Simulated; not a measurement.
# C: lattice vibrations and screening, part 2 of 4

This session takes C and sets out to find the equilibrium cell, tighten the relaxation for response calculations and compute the phonons at Γ and, if it has a gap, its response to an electric field.

DFT PBE+D3(BJ), scalar-relativistic, plane waves, PAW. Earlier steps stand in the parts before.

### Step 3. Relaxing cell and atoms

input.yaml reads:

```yaml
crystal:
  lattice:
    - [1.2331880975, 0.7119814801, 8.2826151019]
    - [-1.2331880975, 0.7119814801, 8.2826151019]
    - [0.0, -1.4239629602, 8.2826151019]
  atoms:
    - { symbol: C, position: [0.91282692, 0.91282692, 0.91282692] }
    - { symbol: C, position: [0.24614994, 0.24614994, 0.24614994] }
    - { symbol: C, position: [0.75385006, 0.75385006, 0.75385006] }
    - { symbol: C, position: [0.08717308, 0.08717308, 0.08717308] }
basis:
  ecutwfc: 420
kpoints:
  mp_grid: { grid: [6, 6, 6] }
hamiltonian:
  xc: pbe
  dispersion: d3bj
scf:
  occupations: { method: gaussian, width: 0.01 }
output:
  forces: true
  stress: true
  eigenvalues: true
  write_density: true
  write_potential: true
  elf: true
  volumetric_format: npy
relax:
  adjacent_minimum: "off"
  f_tol: 0.005
  max_steps: 80
  cell: { stress_tol: 0.05 }
```

Started as:

```bash
> dft run input.yaml --threads 1 --pin off --max-ram 2560MiB --backend cpu --events-out ev --progress --plain --runs-dir out
```

The log of the run:

```text
Warning: RAYON_NUM_THREADS=1 ignored (pool sized by the plan → 1); use --threads N
basis.fft_grid_basis auto: the FFT boxes are laid along the combinations [[1, -1, 0], [0, 1, 0], [0, -1, 1]] of the cell's own vectors, 2.466, 8.404 and 2.466 Å long. The dense box has 18×60×18 points. Along the cell's own vectors, as sized, it would have 60×60×60, 11.11 times as many. Of the 12 symmetry operations that the crystal satisfies within crystal.symmetry.tolerance (time reversal apart; of a slab, those that keep its plane) the dense box along the cell's own vectors carries 12, and the one as laid loses 8 of those. basis.fft_grid_basis: typed keeps the cell's own vectors: state it where this run's energies or levels are differenced outside the engine with another run's, or held beside a run that keeps those vectors. Those combinations have planes normal to reciprocal vector 3, as the cell's own vectors have. Each planar average written beside output.write_density, output.write_potential has a row for each plane of the box: 18. The volumetric files lie along those combinations, not along the cell's own vectors: a cube or XSF file states them, and fields.json those of NumPy files.
Engine: dft, x86_64-unknown-linux-gnu
Pseudopotentials: kind: paw
Pseudopotential: C, paw, valence charge 4, recommended cutoff 420 eV (normal), C.paw
Functional definition: PBE
  parameter kappa = 0.804
  parameter beta = 0.06672455060314922
  exchange = pbe_x(kappa = kappa, mu = beta*pi^2/3)
  correlation = pbe_c(beta = beta)
Crystal: 4 atoms, lattice volume = 43.633 Å³
Basis set: ecut = 420 eV, 819 PW (Γ), FFT grids on a1−a2, a2, −a2+a3, exchange–correlation on 36×120×36 points (8 copies of the dense FFT grid, shifted against one another)
Bands: 12, of which v1, the nominal top of the filled ones, is band 8 counted from 1 (7 counted from 0)
Symmetry: 12 space group operations
Space group: R-3m (ITA 166), of the structure as read, at distance tolerance 3.5e-5 Å
k-points: 32 of 216
Non-local potential: C, projectors of the file, l = 0: 2, l = 1: 2, l = 2: 1
PAW form: soft (Blöchl's): semilocal exchange-correlation on the pseudo side does not see the compensation charge
PAW one-centre angular grid: C, 110 points (default); XC on 64 Gauss nodes
Initial density: superposition of atomic densities (neutral atoms: chi_scale 0, normalization atom), corrected by the library's trained network
Initial wavefunctions: pseudopotential atomic-orbital guess
Functional: x = pbe(κ = 0.804, μ = 0.2195149727645171), c = pbe(β = 0.06672455060314922)
SCF iter   1: F=—  HF=-1004.176594 eV  |F-HF|=—  |Δ(HF+E_count)|=         —  Δρ=3.96e-3  dr2=7.86e-3  ethr=1.77e-3  ⟨swp⟩=6.0  Hψ=2302  notcnv=0
preconditioner: auto → none  [insulator: Δε(μ)=0.179 eV  Ē_g=15.372 eV  σ=0.010 eV  W_gap=1.00  n_scr=6 (ndim 8)  ℏωp=22.5 eV  f_vac=0.206  D(μ)=0.00/eV (n_scr^D=0)  ε∞_Penn≈3.1]
SCF iter   2: F=—  HF=-1004.175036 eV  |F-HF|=—  |Δ(HF+E_count)|=   1.56e-3  Δρ=1.63e-3  dr2=7.38e-4  ethr=4.91e-5  ⟨swp⟩=2.9  Hψ=995  notcnv=0
SCF iter   3: F=—  HF=-1004.175336 eV  |F-HF|=—  |Δ(HF+E_count)|=   3.00e-4  Δρ=5.11e-4  dr2=1.69e-4  ethr=4.61e-6  ⟨swp⟩=2.8  Hψ=767  notcnv=0
SCF iter   4: F=—  HF=-1004.175326 eV  |F-HF|=—  |Δ(HF+E_count)|=   1.06e-5  Δρ=2.84e-4  dr2=1.48e-5  ethr=1.06e-6  ⟨swp⟩=2.1  Hψ=616  notcnv=0
SCF iter   5: F=—  HF=-1004.175333 eV  |F-HF|=—  |Δ(HF+E_count)|=   7.28e-6  Δρ=6.24e-5  dr2=6.29e-7  ethr=9.27e-8  ⟨swp⟩=2.4  Hψ=645  notcnv=0
SCF iter   6: F=—  HF=-1004.175334 eV  |F-HF|=—  |Δ(HF+E_count)|=   1.24e-6  Δρ=2.17e-5  dr2=1.66e-7  ethr=6.25e-10  ⟨swp⟩=11.0  Hψ=2998  notcnv=0
SCF iter   7: F=-1004.175334 eV  HF=-1004.175334 eV  |F-HF|=9.97e-10  |Δ(HF+E_count)|=   1.18e-8  Δρ=1.74e-6  dr2=8.60e-10  ethr=6.25e-10  ⟨swp⟩=8.8  Hψ=2499  notcnv=0
SCF 1 converged in 7 iterations: F = -1004.175334 eV  dr2 = 8.60e-10
relax step   1: F+E_penalty+E_count = -1004.17533434 eV  Δ(F+E_penalty+E_count) = +0.000e0 eV  max|allowed force component| = 2.170e-2 eV/Å  Δτ_max = 0.0000 Å  P = -0.601 GPa  Ω = 43.633 Å³  (7 SCF iters, dr2 threshold 1.00e-7 eV, accepted)
Crystal: 4 atoms, lattice volume = 41.513 Å³
Basis set: ecut = 420 eV, 795 PW (Γ), FFT grids on a1−a2, a2, −a2+a3, exchange–correlation on 36×120×36 points (8 copies of the dense FFT grid, shifted against one another)
Initial density: handed on by an earlier stage of this run
Initial wavefunctions: those handed on with the density
SCF iter   1: F=—  HF=-1004.596248 eV  |F-HF|=—  |Δ(HF+E_count)|=         —  Δρ=6.15e-2  dr2=1.26e0  ethr=3.10e-3  ⟨swp⟩=9.8  Hψ=2923  notcnv=0
preconditioner: auto → none  [insulator: Δε(μ)=0.604 eV  Ē_g=15.594 eV  σ=0.010 eV  W_gap=1.00  n_scr=4 (ndim 8)  ℏωp=23.1 eV  f_vac=0.173  D(μ)=0.00/eV (n_scr^D=0)  ε∞_Penn≈3.2]
SCF iter   2: F=—  HF=-1004.303011 eV  |F-HF|=—  |Δ(HF+E_count)|=   2.93e-1  Δρ=2.14e-2  dr2=3.36e-1  ethr=3.10e-3  ⟨swp⟩=2.8  Hψ=1013  notcnv=0
SCF iter   3: F=—  HF=-1004.224363 eV  |F-HF|=—  |Δ(HF+E_count)|=   7.86e-2  Δρ=1.48e-2  dr2=3.79e-2  ethr=2.10e-3  ⟨swp⟩=2.3  Hψ=701  notcnv=0
SCF iter   4: F=—  HF=-1004.218285 eV  |F-HF|=—  |Δ(HF+E_count)|=   6.08e-3  Δρ=4.00e-3  dr2=2.23e-3  ethr=2.37e-4  ⟨swp⟩=2.8  Hψ=725  notcnv=0
SCF iter   5: F=—  HF=-1004.218413 eV  |F-HF|=—  |Δ(HF+E_count)|=   1.28e-4  Δρ=4.66e-4  dr2=2.32e-5  ethr=1.39e-5  ⟨swp⟩=2.8  Hψ=756  notcnv=0
SCF iter   6: F=—  HF=-1004.218408 eV  |F-HF|=—  |Δ(HF+E_count)|=   5.11e-6  Δρ=7.34e-5  dr2=1.70e-6  ethr=1.45e-7  ⟨swp⟩=2.6  Hψ=704  notcnv=0
SCF iter   7: F=-1004.218408 eV  HF=-1004.218408 eV  |F-HF|=6.14e-8  |Δ(HF+E_count)|=   2.68e-7  Δρ=1.61e-5  dr2=1.02e-7  ethr=2.50e-9  ⟨swp⟩=10.2  Hψ=2997  notcnv=0
SCF 2 converged in 7 iterations: F = -1004.218408 eV  dr2 = 1.02e-7
relax step   2: F+E_penalty+E_count = -1004.21840794 eV  Δ(F+E_penalty+E_count) = -4.307e-2 eV  max|allowed force component| = 6.512e-3 eV/Å  Δτ_max = 0.1927 Å  P = -0.383 GPa  Ω = 41.513 Å³  energy of the carried Pulay correction = +6.051e-3 eV  (7 SCF iters, dr2 threshold 4.00e-7 eV, accepted)
Crystal: 4 atoms, lattice volume = 39.830 Å³
Basis set: ecut = 420 eV, 757 PW (Γ), FFT grids on a1−a2, a2, −a2+a3, exchange–correlation on 36×120×36 points (8 copies of the dense FFT grid, shifted against one another)
iter 1 solved again at ethr=2.80e-4 eV; its pass at ethr=3.10e-3 eV (dr2=4.48e-2 eV) is discarded
SCF iter   1: F=—  HF=-1004.248535 eV  |F-HF|=—  |Δ(HF+E_count)|=         —  Δρ=1.12e-2  dr2=4.55e-2  ethr=2.80e-4  ⟨swp⟩=1.0  Hψ=3390  notcnv=0
preconditioner: auto → none  [insulator: Δε(μ)=0.654 eV  Ē_g=15.571 eV  σ=0.010 eV  W_gap=1.00  n_scr=4 (ndim 8)  ℏωp=23.5 eV  f_vac=0.133  D(μ)=0.00/eV (n_scr^D=0)  ε∞_Penn≈3.3]
SCF iter   2: F=—  HF=-1004.235699 eV  |F-HF|=—  |Δ(HF+E_count)|=   1.28e-2  Δρ=3.77e-3  dr2=8.55e-3  ethr=2.80e-4  ⟨swp⟩=2.4  Hψ=698  notcnv=0
SCF iter   3: F=—  HF=-1004.233947 eV  |F-HF|=—  |Δ(HF+E_count)|=   1.75e-3  Δρ=2.27e-3  dr2=1.57e-3  ethr=5.34e-5  ⟨swp⟩=2.5  Hψ=692  notcnv=0
SCF iter   4: F=—  HF=-1004.233666 eV  |F-HF|=—  |Δ(HF+E_count)|=   2.82e-4  Δρ=6.11e-4  dr2=3.96e-5  ethr=9.82e-6  ⟨swp⟩=2.2  Hψ=669  notcnv=0
SCF iter   5: F=—  HF=-1004.233684 eV  |F-HF|=—  |Δ(HF+E_count)|=   1.87e-5  Δρ=5.73e-5  dr2=5.03e-7  ethr=2.48e-7  ⟨swp⟩=2.4  Hψ=656  notcnv=0
SCF iter   6: F=-1004.233685 eV  HF=-1004.233685 eV  |F-HF|=7.59e-8  |Δ(HF+E_count)|=   5.72e-7  Δρ=1.78e-5  dr2=1.06e-7  ethr=2.50e-9  ⟨swp⟩=10.2  Hψ=2986  notcnv=0
SCF 3 converged in 6 iterations: F = -1004.233685 eV  dr2 = 1.06e-7
relax step   3: F+E_penalty+E_count = -1004.23368489 eV  Δ(F+E_penalty+E_count) = -1.528e-2 eV  max|allowed force component| = 3.054e-2 eV/Å  Δτ_max = 0.0305 Å  P = -0.232 GPa  Ω = 39.830 Å³  energy of the carried Pulay correction = +1.107e-2 eV  (6 SCF iters, dr2 threshold 4.00e-7 eV, accepted)
[... from here on, the SCF cycles and remarks between the steps are left out ...]
relax step   4: F+E_penalty+E_count = -1004.26170701 eV  Δ(F+E_penalty+E_count) = -2.802e-2 eV  max|allowed force component| = 2.564e-2 eV/Å  Δτ_max = 0.1257 Å  P = -0.236 GPa  Ω = 37.675 Å³  energy of the carried Pulay correction = +1.781e-2 eV  (7 SCF iters, dr2 threshold 4.00e-7 eV, accepted)
relax step   5: F+E_penalty+E_count = -1004.28125981 eV  Δ(F+E_penalty+E_count) = -1.955e-2 eV  max|allowed force component| = 1.658e-2 eV/Å  Δτ_max = 0.1056 Å  P = +0.008 GPa  Ω = 35.547 Å³  energy of the carried Pulay correction = +2.482e-2 eV  (7 SCF iters, dr2 threshold 4.00e-7 eV, accepted)
relax step   6: F+E_penalty+E_count = -1004.27978423 eV  Δ(F+E_penalty+E_count) = +1.476e-3 eV  max|allowed force component| = 1.867e-2 eV/Å  Δτ_max = 0.0436 Å  P = -0.070 GPa  Ω = 35.799 Å³  energy of the carried Pulay correction = +2.397e-2 eV  (7 SCF iters, dr2 threshold 6.74e-8 eV, rejected (line search))
relax step   7: F+E_penalty+E_count = -1004.28126690 eV  Δ(F+E_penalty+E_count) = -7.084e-6 eV  max|allowed force component| = 7.140e-3 eV/Å  Δτ_max = 0.0064 Å  P = +0.767 GPa  Ω = 35.533 Å³  energy of the carried Pulay correction = +2.487e-2 eV  (9 SCF iters, rejected (line search))
relax step   8: F+E_penalty+E_count = -1004.28123407 eV  Δ(F+E_penalty+E_count) = +2.574e-5 eV  max|allowed force component| = 9.486e-3 eV/Å  Δτ_max = 0.0018 Å  P = +0.058 GPa  Ω = 35.576 Å³  energy of the carried Pulay correction = +2.472e-2 eV  (7 SCF iters, accepted)
relax step   9: F+E_penalty+E_count = -1004.28115213 eV  Δ(F+E_penalty+E_count) = +8.194e-5 eV  max|allowed force component| = 1.291e-3 eV/Å  Δτ_max = 0.0100 Å  P = +0.001 GPa  Ω = 35.647 Å³  energy of the carried Pulay correction = +2.448e-2 eV  (6 SCF iters, dr2 threshold 3.27e-8 eV, accepted)
relax step  10: F+E_penalty+E_count = -1004.27376205 eV  Δ(F+E_penalty+E_count) = +7.390e-3 eV  max|allowed force component| = 8.880e-4 eV/Å  Δτ_max = 0.0000 Å  P = -0.347 GPa  Ω = 35.647 Å³  stress off target by 5.26e-1 GPa  SCF on the basis re-selected at this cell (its energy is not comparable with the rows above)  (6 SCF iters)
relax step  11: F+E_penalty+E_count = -1004.27547695 eV  Δ(F+E_penalty+E_count) = -1.715e-3 eV  max|allowed force component| = 2.936e-3 eV/Å  Δτ_max = 0.0018 Å  P = -0.054 GPa  Ω = 35.351 Å³  energy of the carried Pulay correction = +1.113e-3 eV  (6 SCF iters, dr2 threshold 4.00e-7 eV, accepted)
relax step  12: F+E_penalty+E_count = -1004.27586402 eV  Δ(F+E_penalty+E_count) = -3.871e-4 eV  max|allowed force component| = 8.504e-4 eV/Å  Δτ_max = 0.0041 Å  P = -0.009 GPa  Ω = 35.264 Å³  energy of the carried Pulay correction = +1.442e-3 eV  (6 SCF iters, accepted)
relax step  13: F+E_penalty+E_count = -1004.27449500 eV  Δ(F+E_penalty+E_count) = +1.369e-3 eV  max|allowed force component| = 8.735e-4 eV/Å  Δτ_max = 0.0000 Å  P = -0.058 GPa  Ω = 35.264 Å³  stress off target by 1.28e-1 GPa  SCF on the basis re-selected at this cell (its energy is not comparable with the rows above)  (5 SCF iters)
relax step  14: F+E_penalty+E_count = -1004.27489403 eV  Δ(F+E_penalty+E_count) = -3.990e-4 eV  max|allowed force component| = 6.455e-4 eV/Å  Δτ_max = 0.0024 Å  P = +0.018 GPa  Ω = 35.167 Å³  energy of the carried Pulay correction = +3.680e-4 eV  (6 SCF iters, dr2 threshold 4.06e-8 eV, accepted)
iter 1 solved again at ethr=1.27e-7 eV; its pass at ethr=3.10e-3 eV (dr2=2.04e-5 eV) is discarded
SCF iter   1: F=—  HF=-1004.274556 eV  |F-HF|=—  |Δ(HF+E_count)|=         —  Δρ=1.74e-5  dr2=1.45e-8  ethr=1.27e-7  ⟨swp⟩=3.7  Hψ=3340  notcnv=0
preconditioner: auto → none  [insulator: Δε(μ)=0.440 eV  Ē_g=15.723 eV  σ=0.010 eV  W_gap=1.00  n_scr=4 (ndim 8)  ℏωp=25.0 eV  f_vac=0.010  D(μ)=0.00/eV (n_scr^D=0)  ε∞_Penn≈3.5]
SCF iter   2: F=—  HF=-1004.274566 eV  |F-HF|=—  |Δ(HF+E_count)|=   1.01e-5  Δρ=8.96e-6  dr2=3.73e-9  ethr=9.04e-11  ⟨swp⟩=2.5  Hψ=699  notcnv=0
SCF iter   3: F=—  HF=-1004.274566 eV  |F-HF|=—  |Δ(HF+E_count)|=   1.71e-8  Δρ=1.70e-6  dr2=2.77e-9  ethr=2.33e-11  ⟨swp⟩=2.0  Hψ=640  notcnv=0
iter 4 did not close the SCF: its close was put off for the readings that it lacked (scf_convergence_deferred on its scf_iter line)
SCF iter   4: F=-1004.274566 eV  HF=-1004.274566 eV  |F-HF|=2.85e-11  |Δ(HF+E_count)|=  4.66e-10  Δρ=3.46e-7  dr2=1.02e-11  ethr=1.73e-11  ⟨swp⟩=2.0  Hψ=516  notcnv=0
iter 5 did not close the SCF: its close was put off for the readings that it lacked (scf_convergence_deferred on its scf_iter line)
SCF iter   5: F=-1004.274566 eV  HF=-1004.274566 eV  |F-HF|=2.61e-12  |Δ(HF+E_count)|=  2.91e-11  Δρ=9.71e-8  dr2=8.01e-13  ethr=1.00e-12  ⟨swp⟩=1.0  Hψ=385  notcnv=0
iter 6 did not close the SCF: its close was put off for the readings that it lacked (scf_convergence_deferred on its scf_iter line)
SCF iter   6: F=-1004.274566 eV  HF=-1004.274566 eV  |F-HF|=1.14e-13  |Δ(HF+E_count)|=  2.61e-12  Δρ=1.31e-8  dr2=4.00e-14  ethr=1.00e-12  ⟨swp⟩=1.0  Hψ=384  notcnv=0
iter 7 did not close the SCF: its close was put off for the readings that it lacked (scf_convergence_deferred on its scf_iter line)
SCF iter   7: F=-1004.274566 eV  HF=-1004.274566 eV  |F-HF|=0.00e0  |Δ(HF+E_count)|=  2.27e-13  Δρ=3.73e-9  dr2=3.67e-15  ethr=1.00e-12  ⟨swp⟩=1.0  Hψ=384  notcnv=0
SCF iter   8: F=-1004.274566 eV  HF=-1004.274566 eV  |F-HF|=2.27e-13  |Δ(HF+E_count)|=  2.27e-13  Δρ=1.17e-9  dr2=4.13e-16  ethr=1.00e-12  ⟨swp⟩=2.8  Hψ=1246  notcnv=0
SCF 15 converged in 8 iterations: F = -1004.274566 eV  dr2 = 4.13e-16
relax step  15: F+E_penalty+E_count = -1004.27456622 eV  Δ(F+E_penalty+E_count) = +3.278e-4 eV  max|allowed force component| = 5.446e-4 eV/Å  Δτ_max = 0.0000 Å  P = +0.012 GPa  Ω = 35.167 Å³  stress off target by 2.50e-2 GPa  SCF on the basis re-selected at this cell (its energy is not comparable with the rows above)  (8 SCF iters)
basis re-selected at this cell: Δ(F+E_penalty+E_count) = +3.278e-4 eV, ΔP = -0.006 GPa vs the last step (what re-selecting the basis moved, of the pressure what is left beyond the Pulay correction that the steps carried, after the strain that the cell walked since its last selection, with what the two solves' SCF thresholds leave and, on support functions, any second-order correction that the steps lacked; it is no measure of the basis error at this ecutwfc). This SCF's stress stands 2.50e-2 GPa from its target on what of the cell is left free (relax.cell.stress_tol is 5.00e-2 GPa) and its largest allowed force component is 5.45e-4 eV/Å (relax.f_tol is 5.00e-3 eV/Å): within both
SCF converged after 8 iterations
Free energy (F): -1004.274566 eV
Harris-Foulkes:  -1004.274566 eV  (|F-HF|=2.27e-13)
Internal energy: -1004.274566 eV  (E = F + TS)
E sigma→0 (E₀):  -1004.274566 eV
Fermi energy:    7.026293 eV
--- Per-component energies (eV) ---
  E_band       = -33.467710
  E_kinetic    = 363.788615
  E_local      = -606.072425  (includes V_loc(G=0)·N_el)
  E_nonlocal   = 109.202795
  E_hartree    = 182.322292
  E_xc         = -192.061528
  E_vxc        = -237.815320  (∫ρ·V_xc dr)
  E_paw        = -397.377658  (= ΣΔE_a)
  E_vpaw       = -27.215986  (= ΣTr[D̂ρ^β])
  E_aug_tail   = 0.000028  (compensation charges beyond the density's cutoff)
  E_ewald      = -463.447986
  E_disp       = -0.628698  (pairwise vdW)
  E_smearing   = -0.000000  (= −TS)
  E_closure    = -0.000000  (closes the sum)
  Σ components = -1004.274566   (vs F -1004.274566, Δ=0.00e0)
--- Forces (eV/Å), atoms counted from 1 ---
  atom   1  C     -0.00000000    -0.00000000    -0.00054375
  atom   2  C      0.00000000     0.00000000     0.00054458
  atom   3  C     -0.00000000    -0.00000000    -0.00054458
  atom   4  C      0.00000000     0.00000000     0.00054375
  max |Σ_I F_I| component: 0.00e0 eV/Å
--- Stress (GPa, compression-positive) ---
        0.025050      -0.000000      -0.000000
       -0.000000       0.025050       0.000000
       -0.000000       0.000000      -0.015327
  P = ⅓ Tr σ = 0.0116 GPa (0.116 kbar)
--- Band table (eV; the first three rows and the last of 32) ---
  k-point 0: bands = ["-12.6255", "-12.3131", "-1.5081", "0.5128", "4.0103", "4.0103", "4.0207", "4.0207", "11.3632", "15.3714", "15.3714", "15.4024"]
  k-point 1: bands = ["-11.9633", "-11.6677", "-0.6962", "1.2417", "1.7004", "1.7452", "2.8750", "2.8890", "12.1979", "15.3769", "15.4080", "16.2351"]
  k-point 2: bands = ["-10.0113", "-9.7618", "-2.6375", "-2.5291", "1.2595", "1.2692", "1.6320", "3.2973", "11.5360", "12.3842", "14.4896", "14.7750"]
  k-point 31: bands = ["-12.4793", "-12.4701", "-0.6176", "-0.5781", "4.0010", "4.0010", "4.0297", "4.0297", "13.9991", "14.0839", "15.3458", "15.3458"]
--- Relaxed structure (12 steps of the walk, 10 accepted, 3 SCFs on fresh bases) ---
  F+E_penalty+E_count = -1004.27456622 eV   max|allowed force component| = 5.446e-4 eV/Å   (the final SCF, on the basis selected at the relaxed cell)
  cell:  # Å, volume = 35.1673 Å³
    - [1.232858565671204, 0.7117912247630035, 6.679166063594266]
    - [-1.232858565671204, 0.7117912247630035, 6.679166063594266]
    - [2.34686513554655e-33, -1.4235824495260092, 6.679166063594266]
  atoms:
    - { symbol: C, position: [0.9164119110865412, 0.9164119110865412, 0.9164119110865413] }
    - { symbol: C, position: [0.24969618148448935, 0.24969618148448935, 0.24969618148448938] }
    - { symbol: C, position: [0.7503038185155106, 0.7503038185155106, 0.7503038185155109] }
    - { symbol: C, position: [0.08358808891345852, 0.08358808891345852, 0.08358808891345852] }
```

Wall time 15 s (1 thread of Intel Xeon Platinum 8488C (Sapphire Rapids), shared host); peak memory 0.34 GiB.

Step by step:

| step | E - E(step 1) (eV/cell) | largest force component (eV/Å) | pressure (GPa) | volume (Å³) |
| --- | --- | --- | --- | --- |
| 1 | 0.0000 | 0.0217 | -0.60 | 43.63 |
| 2 | -0.0431 | 0.0065 | -0.38 | 41.51 |
| 3 | -0.0584 | 0.0305 | -0.23 | 39.83 |
| 4 | -0.0864 | 0.0256 | -0.24 | 37.68 |
| 5 | -0.1059 | 0.0166 | 0.01 | 35.55 |
| 6 | -0.1044 | 0.0187 | -0.07 | 35.80 |
| 7 | -0.1059 | 0.0071 | 0.77 | 35.53 |
| 8 | -0.1059 | 0.0095 | 0.06 | 35.58 |
| 9 | -0.1058 | 0.0013 | 0.00 | 35.65 |
| 10 | -0.0984 | 0.0009 | -0.35 | 35.65 |
| 11 | -0.1001 | 0.0029 | -0.05 | 35.35 |
| 12 | -0.1005 | 0.0008 | -0.01 | 35.26 |
| 13 | -0.0992 | 0.0009 | -0.06 | 35.26 |
| 14 | -0.0996 | 0.0006 | 0.02 | 35.17 |
| 15 | -0.0992 | 0.0005 | 0.01 | 35.17 |

Step 1 is the start. Steps 10, 13, 15 each repeat the geometry before them on a plane-wave basis chosen anew, so the energy can jump there without any move. Steps 6, 7 were tried and not accepted.

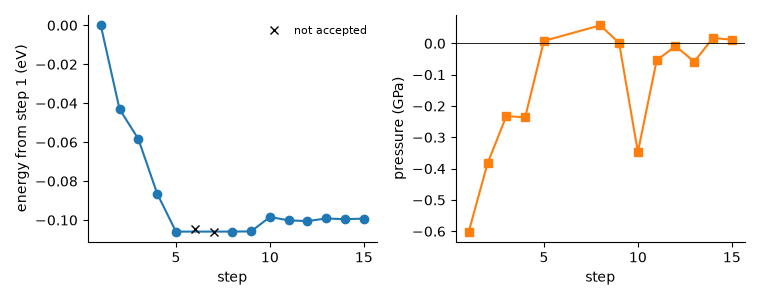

Energy and pressure along the relaxation.

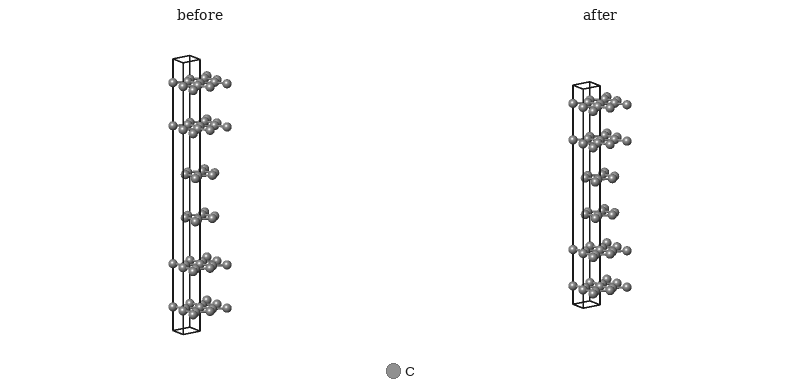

The structure before (left) and after (right) the relaxation, drawn at the same scale.

Lengths and angles in the start's conventional setting:

|  | before | after | change |
| --- | --- | --- | --- |
| a (Å) | 2.466 | 2.466 | 0.0 % |
| b (Å) | 2.466 | 2.466 | 0.0 % |
| c (Å) | 24.848 | 20.037 | -19.4 % |
| volume (Å³/atom) | 10.91 | 8.79 | -19.4 % |
| shortest distance (Å) | 1.424 | 1.424 | 0.0 % |
| space group (0.01 Å) | R-3m | R-3m | same |

The run keeps the 12 symmetry operations of the start, so it could not have lowered the symmetry.

Axes a, b and c in the maps are those of this run's conventional cell (a, b, c = 2.466, 2.466, 20.037 Å).

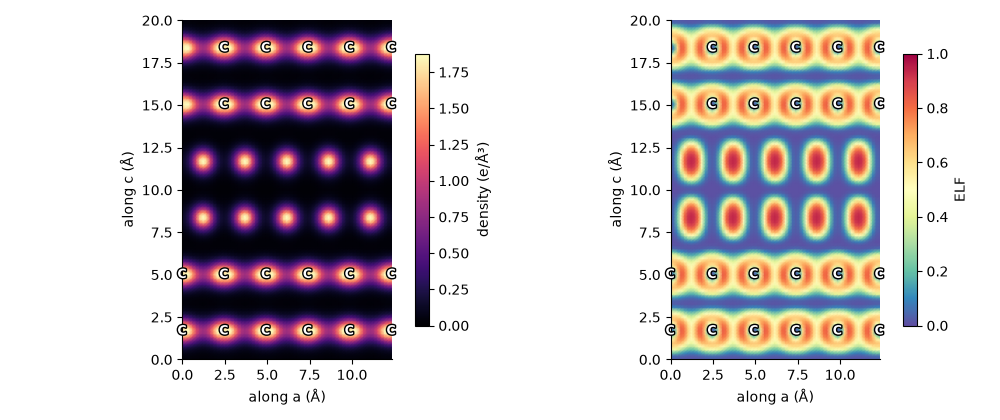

Density (left) and ELF (right) in a lattice plane of the grid's cell (edges 2.47 and 20.04 Å, at 0.000 of the third edge), which holds C. Only atoms in the plane are labelled. Both are smooth fields of the valence electrons: close to the nuclei they are not physical.

Outside the cores ELF peaks at 0.94 on the C–C line, 0.7 Å from C.

(Continued in part 3 of 4.)
